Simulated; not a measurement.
# Infrared lines of BP

BP in the cubic space group F4̄3m; a = 4.537 Å. The modes were computed with r²SCAN by linear response, at the computed lattice constants. Each line is drawn with a width of 12 cm⁻¹, chosen for the plot; the lines are those of transverse modes, and the longitudinal ones of polar modes lie higher.

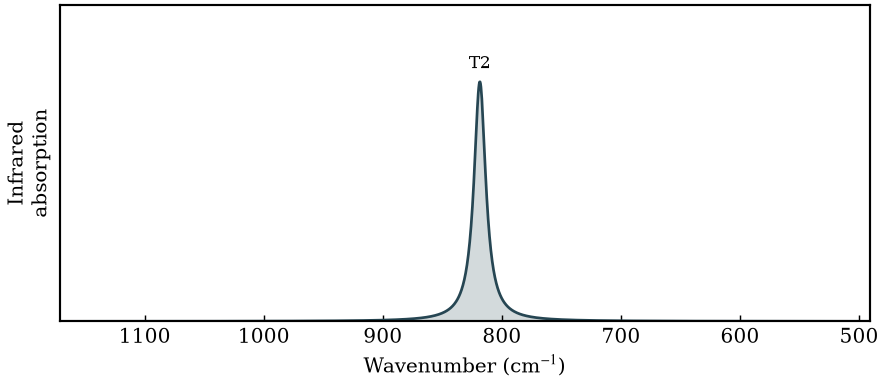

With two atoms in the primitive cell there are 3 optical modes. The two transverse ones lie at 818.5 cm⁻¹; the longitudinal one is lifted by its electric field. The vibrations raise the dielectric constant from 8.74 (electrons alone) to 8.83. By the Lyddane–Sachs–Teller relation the longitudinal partner of the single infrared mode then lies at 822 cm⁻¹.

The run (DFPT phonons, r2SCAN, BP, 2 atoms, k-mesh 10×10×10, cutoff 500 eV) took 2.4 min on 2 threads of Intel Xeon at 2.80GHz (Skylake/Cascade Lake), overloaded host.
